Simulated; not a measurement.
# PF6−: one molecule under many settings

How do the results and run time of PF6− respond when the settings are drawn wide?

The runs use an electronic-structure code, Gaussian basis; the settings change from run to run.

## 1. The geometry

The structure was relaxed beforehand with PBE0-D4 in a triple-zeta def2 set.

7 atoms, charge -1, spin multiplicity 1.

Atoms are counted from 1 here; the program's logs count them from 0.

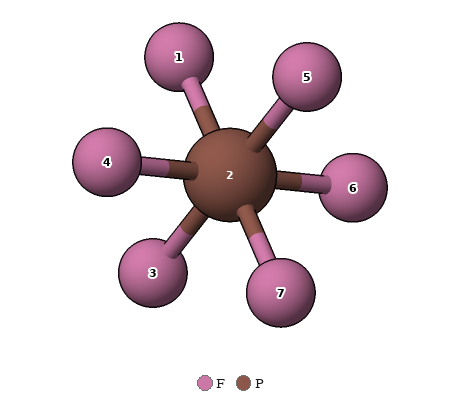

The structure; fluorine pink, phosphorus brown; atoms are numbered from 1 in the order of the file.

## 2. revPBE0/cc-pCVTZ

Options: D3(BJ) with three-body dispersion, high accuracy.

Input file in.yaml:

```yaml
crystal:
  periodic: [false, false, false]
  atoms:
    - {symbol: F, position_ang: [-0.149579, -0.969855, 1.287103]}
    - {symbol: P, position_ang: [0.000000, 0.000003, 0.000002]}
    - {symbol: F, position_ang: [-1.609195, 0.019325, -0.172466]}
    - {symbol: F, position_ang: [0.087948, -1.295637, -0.966027]}
    - {symbol: F, position_ang: [1.609197, -0.019320, 0.172451]}
    - {symbol: F, position_ang: [-0.087948, 1.295633, 0.966045]}
    - {symbol: F, position_ang: [0.149577, 0.969851, -1.287108]}
basis:
  gaussian: {orbitals: cc-pCVTZ}
total_charge: -1
hamiltonian: {xc: {name: revPBE0}, dispersion: d3bjatm}
accuracy: high
```

On the command line:

```bash
> dft run in.yaml --threads 4 --pin off --events-out ev --progress --plain --max-ram 10444MiB
```

Standard output:

```text
Functional definition: revPBE0
  name "revPBE0"
  cite "Zhang & Yang, Phys. Rev. Lett. 80, 890 (1998) doi:10.1103/PhysRevLett.80.890"
  cite "Adamo & Barone, J. Chem. Phys. 110, 6158 (1999) doi:10.1063/1.478522"
  cite "Perdew, Burke & Ernzerhof, Phys. Rev. Lett. 77, 3865 (1996) doi:10.1103/PhysRevLett.77.3865"
  parameter a = 0.25
  parameter kappa = 1.245
  parameter beta = 0.06672455060314922
  exchange = (1 - a)*pbe_x(kappa = kappa, mu = beta*pi^2/3) + a*exact_x
  correlation = pbe_c(beta = beta)
4787 factors; integrals over basis functions are off by at most 5.4e-7 eV
mean field evaluation 1: about -25591.6419 eV, gradient 4.8e1 eV
mean field evaluation 2: about -25589.6370 eV, gradient 6.4e1 eV
mean field evaluation 4: about -25594.7999 eV, gradient 7.9e-1 eV
mean field evaluation 8: about -25595.1722 eV, gradient 5.4e-2 eV
mean field evaluation 16: about -25595.1723 eV, gradient 9.5e-6 eV
mean field -25595.17225794 eV, -940.6052314484 hartree, gradient 1.3e-8 eV, S^2 0.000000; 0 other end points of the search recorded, 0 dependent functions left out
reference -25595.17226002 eV, -940.6052315248 hartree; 35, 35 occupied and 282, 282 virtual orbitals, 4787 factors
Total energy: -25595.46391329 eV, -940.6159495849 hartree
```

It took 20 s on 4 threads of Arm Neoverse V1, shared host; peak memory 2.5 GiB.

## 3. LC-wPBE/aug-cc-pVDZ

This run has unrestricted orbitals, relativity set to scalar.

in.yaml, as its differences from that of step 2:

```diff
@@ -11,5 +11,5 @@
 basis:
-  gaussian: {orbitals: cc-pCVTZ}
+  gaussian: {orbitals: aug-cc-pVDZ}
 total_charge: -1
-hamiltonian: {xc: {name: revPBE0}, dispersion: d3bjatm}
-accuracy: high
+magnetization: {spin_polarized: true, initial_magnetization: 0}
+hamiltonian: {xc: {name: LC-wPBE}, pseudopotentials: {relativity: scalar}}
```

Same command.

Standard output:

```text
Functional definition: LC-wPBE
  name "LC-wPBE"
  cite "Vydrov & Scuseria, J. Chem. Phys. 125, 234109 (2006) doi:10.1063/1.2409292"
  cite "Heyd & Scuseria, J. Chem. Phys. 120, 7274 (2004) doi:10.1063/1.1668634"
  cite "Ernzerhof & Perdew, J. Chem. Phys. 109, 3313 (1998) doi:10.1063/1.476928"
  cite "Perdew, Burke & Ernzerhof, Phys. Rev. Lett. 77, 3865 (1996) doi:10.1103/PhysRevLett.77.3865"
  parent pbe
  parameter omega = 0.4/bohr
  exchange = pbe_x_sr(omega) + exact_x_lr(omega)
  correlation = pbe_c
1430 factors; their error is unknown
524 factors; integrals over basis functions are off by at most 1.7e-5 eV
mean field evaluation 1: about -25616.7505 eV, gradient 3.7e1 eV
mean field evaluation 2: about -25618.2007 eV, gradient 3.4e1 eV
mean field evaluation 4: about -25621.3294 eV, gradient 5.7e-1 eV
mean field evaluation 8: about -25621.2828 eV, gradient 3.7e-3 eV
mean field -25621.28279545 eV, -941.5647760035 hartree, gradient 2.2e-5 eV, S^2 0.000000; 0 other end points of the search recorded, 0 dependent functions left out
reference -25621.28279546 eV, -941.5647760038 hartree; 35, 35 occupied and 130, 130 virtual orbitals, 1430 factors
Total energy: -25621.28279546 eV, -941.5647760038 hartree
Relativity: scalar
```

Wall time 3.4 s (4 threads of Arm Neoverse V1, shared host).

⟨S²⟩ 0.000.

## 4. wB97M-V/def2-mTZVPP

Set apart from the defaults: multiplicity 3, atoms shaken by 0.03 Å.

Input file in.yaml:

```yaml
crystal:
  periodic: [false, false, false]
  atoms:
    - {symbol: F, position_ang: [-0.183885, -1.007915, 1.291015]}
    - {symbol: P, position_ang: [0.024011, 0.025623, 0.004229]}
    - {symbol: F, position_ang: [-1.646014, 0.035645, -0.171210]}
    - {symbol: F, position_ang: [0.018399, -1.272070, -0.987683]}
    - {symbol: F, position_ang: [1.659522, -0.004199, 0.168981]}
    - {symbol: F, position_ang: [-0.055751, 1.303978, 0.948612]}
    - {symbol: F, position_ang: [0.160247, 0.997940, -1.330935]}
basis:
  gaussian: {orbitals: def2-mTZVPP}
total_charge: -1
magnetization: {spin_polarized: true, initial_magnetization: 2}
hamiltonian: {xc: {name: wB97M-V}}
output: {forces: true}
```

Same command.

Standard output:

```text
Functional definition: wB97M-V
  name "wB97M-V"
  cite "Mardirossian & Head-Gordon, J. Chem. Phys. 144, 214110 (2016) doi:10.1063/1.4952647"
  cite "Becke, J. Chem. Phys. 107, 8554 (1997) doi:10.1063/1.475007"
  cite "Vydrov & Van Voorhis, J. Chem. Phys. 133, 244103 (2010) doi:10.1063/1.3521275"
  # Of w^i u^j: cxij and so on, Table III.
  parameter omega = 0.3/bohr
  parameter cx = 0.15
  parameter cx01 = 1.007
  parameter cx10 = 0.259
  parameter css00 = 0.443
  parameter css04 = -1.437
  parameter css10 = -4.535
  parameter css20 = -3.390
  parameter css43 = 4.278
  parameter cos00 = 1.000
  parameter cos10 = 1.358
  parameter cos20 = 2.924
  parameter cos21 = -8.812
  parameter cos60 = -1.390
  parameter cos61 = 9.142
  parameter b = 6.0
  parameter c = 0.01
  gx(w, u) = 1 - cx + cx01*u + cx10*w
  gss(w, u) = css00 + css04*u^4 + css10*w + css20*w^2 + css43*w^4*u^3
  gos(w, u) = cos00 + cos10*w + (cos20 + cos21*u)*w^2 + (cos60 + cos61*u)*w^6
  exchange = spin_sum(e_x_unif_sr(omega)*gx(b97_w, b97_u_x)) + cx*exact_x_sr(omega) + exact_x_lr(omega)
  correlation = spin_sum(e_c_pw_mod_same_spin*gss(b97_w, b97_u_same))
      + integral(e_c_pw_mod_opposite_spin*gos(b97_w_opposite, b97_u_opposite)) + vv10(b, c)
1159 factors; their error is unknown
382 factors; integrals over basis functions are off by at most 5.1e-6 eV
mean field evaluation 1: about -25587.1180 eV, gradient 3.0e1 eV
mean field evaluation 2: about -25587.7277 eV, gradient 3.2e1 eV
mean field evaluation 4: about -25590.3303 eV, gradient 1.9e0 eV
mean field evaluation 8: about -25590.3683 eV, gradient 4.4e-1 eV
mean field evaluation 16: about -25590.4555 eV, gradient 9.2e-2 eV
mean field evaluation 32: about -25590.5219 eV, gradient 9.7e-6 eV
mean field evaluation 64: about -25590.5220 eV, gradient 9.3e-6 eV
mean field evaluation 96: about -25590.5152 eV, gradient 3.1e-1 eV
mean field evaluation 128: about -25590.5150 eV, gradient 2.9e-1 eV
mean field -25590.52362497 eV, -940.4343973379 hartree, gradient 4.1e-6 eV, S^2 2.006061; 18 other end points of the search recorded, 0 dependent functions left out
the calculation of the forces begins
reference -25590.52364979 eV, -940.4343982500 hartree; 36, 34 occupied and 135, 137 virtual orbitals, 1159 factors
Total energy: -25590.52364979 eV, -940.4343982500 hartree
Atom 0 at    -0.183885    -1.007915     1.291015 Å, force    -0.623577    -2.597572     3.437373 eV/Å
Atom 1 at     0.024011     0.025623     0.004229 Å, force     2.675019     1.017420     0.098271 eV/Å
Atom 2 at    -1.646014     0.035645    -0.171210 Å, force    -5.188591     0.017073    -0.567597 eV/Å
Atom 3 at     0.018399    -1.272070    -0.987683 Å, force     0.074302    -4.217013    -3.196948 eV/Å
Atom 4 at     1.659522    -0.004199     0.168981 Å, force     3.253477    -0.258672     0.265515 eV/Å
Atom 5 at    -0.055751     1.303978     0.948612 Å, force    -0.338865     3.818692     2.908548 eV/Å
Atom 6 at     0.160247     0.997940    -1.330935 Å, force     0.148234     2.220072    -2.945161 eV/Å
Dipole moment:    -0.155777    -0.044346    -0.002927 e Å
```

Run time: 2.9 min. Hardware: 4 threads of Arm Neoverse V1, shared host; peak memory 1.2 GiB.

Largest force 5.292 eV/Å, ⟨S²⟩ 2.006.

## 5. r2SCAN/def2-mTZVPP

Options: charge 0, multiplicity 2, atoms shaken by 0.08 Å, a grid of angular degree 11, high accuracy.

Input file in.yaml:

```yaml
crystal:
  periodic: [false, false, false]
  atoms:
    - {symbol: F, position_ang: [-0.192207, -1.032680, 1.178638]}
    - {symbol: P, position_ang: [0.044388, 0.098891, 0.004627]}
    - {symbol: F, position_ang: [-1.601582, 0.000221, -0.105447]}
    - {symbol: F, position_ang: [0.087172, -1.335322, -0.942740]}
    - {symbol: F, position_ang: [1.719266, 0.024103, 0.134706]}
    - {symbol: F, position_ang: [-0.131294, 1.261594, 1.060407]}
    - {symbol: F, position_ang: [0.272931, 0.951391, -1.355419]}
basis:
  gaussian: {orbitals: def2-mTZVPP, final_grid: {core_spheres: 5, valence_spheres: 4, degree: 11}}
magnetization: {spin_polarized: true, initial_magnetization: 1}
hamiltonian: {xc: {name: r2SCAN}}
accuracy: high
```

The command is unchanged.

Standard output:

```text
Functional definition: r2SCAN
  name "r2SCAN"
  cite "Furness, Kaplan, Ning, Perdew & Sun, J. Phys. Chem. Lett. 11, 8208 (2020) doi:10.1021/acs.jpclett.0c02405"
  cite "Furness, Kaplan, Ning, Perdew & Sun, J. Phys. Chem. Lett. 11, 9248 (2020) doi:10.1021/acs.jpclett.0c03077"
  parent r2scan
  parameter k0 = 0.174
  parameter k1 = 0.065
  parameter a1 = 4.9479
  exchange = r2scan_x(k0 = k0, k1 = k1, a1 = a1)
  correlation = r2scan_c
3339 factors; integrals over basis functions are off by at most 3.5e-9 eV
mean field evaluation 1: about -25584.9283 eV, gradient 4.6e1 eV
mean field evaluation 2: about -25562.6476 eV, gradient 9.6e1 eV
mean field evaluation 4: about -25587.9837 eV, gradient 2.5e1 eV
mean field evaluation 8: about -25588.8250 eV, gradient 1.9e1 eV
mean field evaluation 16: about -25590.6372 eV, gradient 4.8e-1 eV
mean field evaluation 32: about -25587.6606 eV, gradient 2.1e1 eV
mean field evaluation 64: about -25590.6345 eV, gradient 5.0e-8 eV
mean field -25590.64564557 eV, -940.4388815122 hartree, gradient 2.5e-8 eV, S^2 0.752604; 8 other end points of the search recorded, 0 dependent functions left out
reference -25590.64564672 eV, -940.4388815545 hartree; 35, 34 occupied and 136, 137 virtual orbitals, 3339 factors
Total energy: -25590.64564672 eV, -940.4388815545 hartree
```

It took 33 s on 4 threads of Arm Neoverse V1, shared host; peak memory 0.84 GiB.

⟨S²⟩ 0.753.

## 6. revPBE/ANO-RCC-VTZP

Options: charge 0, multiplicity 2.

Input file in.yaml:

```yaml
crystal:
  periodic: [false, false, false]
  atoms:
    - {symbol: F, position_ang: [-0.149579, -0.969855, 1.287103]}
    - {symbol: P, position_ang: [0.000000, 0.000003, 0.000002]}
    - {symbol: F, position_ang: [-1.609195, 0.019325, -0.172466]}
    - {symbol: F, position_ang: [0.087948, -1.295637, -0.966027]}
    - {symbol: F, position_ang: [1.609197, -0.019320, 0.172451]}
    - {symbol: F, position_ang: [-0.087948, 1.295633, 0.966045]}
    - {symbol: F, position_ang: [0.149577, 0.969851, -1.287108]}
basis:
  gaussian: {orbitals: ANO-RCC-VTZP}
magnetization: {spin_polarized: true, initial_magnetization: 1}
hamiltonian: {xc: {name: revPBE}}
output: {forces: true}
```

Launched as before.

Standard output:

```text
Functional definition: revPBE
  name "revPBE"
  cite "Zhang & Yang, Phys. Rev. Lett. 80, 890 (1998) doi:10.1103/PhysRevLett.80.890"
  cite "Perdew, Burke & Ernzerhof, Phys. Rev. Lett. 77, 3865 (1996) doi:10.1103/PhysRevLett.77.3865"
  parameter kappa = 1.245
  parameter beta = 0.06672455060314922
  exchange = pbe_x(kappa = kappa, mu = beta*pi^2/3)
  correlation = pbe_c(beta = beta)
1631 factors; their error is unknown
mean field evaluation 1: about -25624.4316 eV, gradient 4.2e1 eV
mean field evaluation 2: about -25610.3544 eV, gradient 8.2e1 eV
mean field evaluation 4: about -25627.9405 eV, gradient 1.7e1 eV
mean field evaluation 8: about -25628.3501 eV, gradient 1.3e1 eV
mean field evaluation 16: about -25629.0330 eV, gradient 2.4e-1 eV
mean field evaluation 32: about -25628.0260 eV, gradient 3.7e0 eV
mean field evaluation 64: about -25629.0328 eV, gradient 6.2e-2 eV
mean field evaluation 96: about -25629.0164 eV, gradient 6.2e-1 eV
mean field evaluation 128: about -25629.0327 eV, gradient 2.6e-2 eV
mean field -25629.03280069 eV, -941.8495834431 hartree, gradient 1.8e-5 eV, S^2 0.751243; 12 other end points of the search recorded, 0 dependent functions left out
the calculation of the forces begins
reference -25629.03287518 eV, -941.8495861806 hartree; 35, 34 occupied and 179, 180 virtual orbitals, 1631 factors
Total energy: -25629.03287518 eV, -941.8495861806 hartree
Relativity: scalar
Atom 0 at    -0.149579    -0.969855     1.287103 Å, force    -0.059764    -0.437372     0.570338 eV/Å
Atom 1 at     0.000000     0.000003     0.000002 Å, force     0.000001     0.000015    -0.000007 eV/Å
Atom 2 at    -1.609195     0.019325    -0.172466 Å, force    -0.716038     0.007384    -0.085868 eV/Å
Atom 3 at     0.087948    -1.295637    -0.966027 Å, force     0.032173    -0.581115    -0.426015 eV/Å
Atom 4 at     1.609197    -0.019320     0.172451 Å, force     0.716023    -0.007369     0.085948 eV/Å
Atom 5 at    -0.087948     1.295633     0.966045 Å, force    -0.032170     0.581039     0.425860 eV/Å
Atom 6 at     0.149577     0.969851    -1.287108 Å, force     0.059775     0.437418    -0.570255 eV/Å
Dipole moment:    -0.000000    -0.000000    -0.000000 e Å
```

It took 55 s on 4 threads of Arm Neoverse V1, shared host; peak memory 1 GiB.

Largest force 0.721 eV/Å, dipole 0.00 D, ⟨S²⟩ 0.751.

[end of part 1 of 2]
